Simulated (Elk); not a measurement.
# Real and imaginary parts of ε for KF

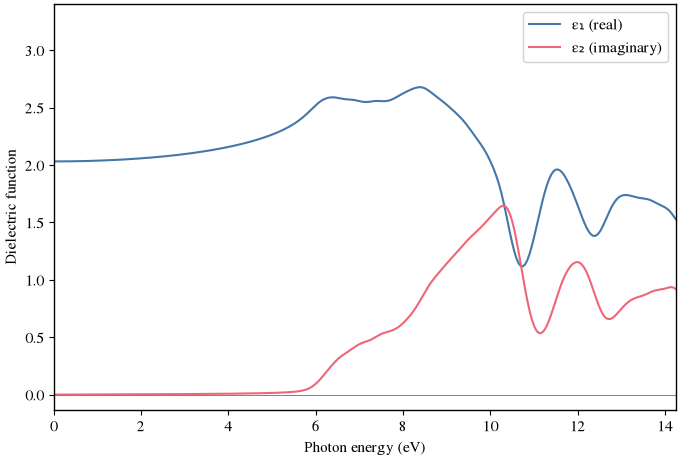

Carobbiite (KF), cubic, space group Fm3̄m (No. 225), with a = 5.344 Å. Elk computed the response with PBEsol, for independent particles, on a mesh of 15 × 15 × 15 k-points, with Lorentzian lines of 0.20 eV full width, widened afterwards by a Gaussian of 0.41 eV to dampen the ripples of the k-mesh.

With the ions held still, the dielectric constant at zero frequency is 2.03; its root, 1.42, is the refractive index between the lattice vibrations and the gap. ε₂ is largest at 10.3 eV, where it reaches 1.65, with a further clear peak at 12.0 eV. ε₁ stays positive throughout the range shown. The smallest vertical gap on the mesh is 6.08 eV.

Small bumps, above all near the onset, can be left over from the k-mesh. No excitons are included, and in a crystal with so wide a gap they dominate the measured onset. Local fields are left out too. Since PBEsol tends to underestimate gaps, a measured spectrum probably starts at higher energy, and what the run absorbs below the true gap is an error of the functional.

Wall times in the study that this comes from, which may hold more runs than are used here (Elk, PBEsol, LAPW, KF, 2 atoms, k-mesh 15×15×15), all on 4 threads of Arm Neoverse V1, shared host:

| run | wall time |
| --- | --- |
| SCF | 10 s |
| independent-particle spectrum | 7.2 s |

Each time is that of one step. Some steps read the files of earlier runs, which need not all be listed here.
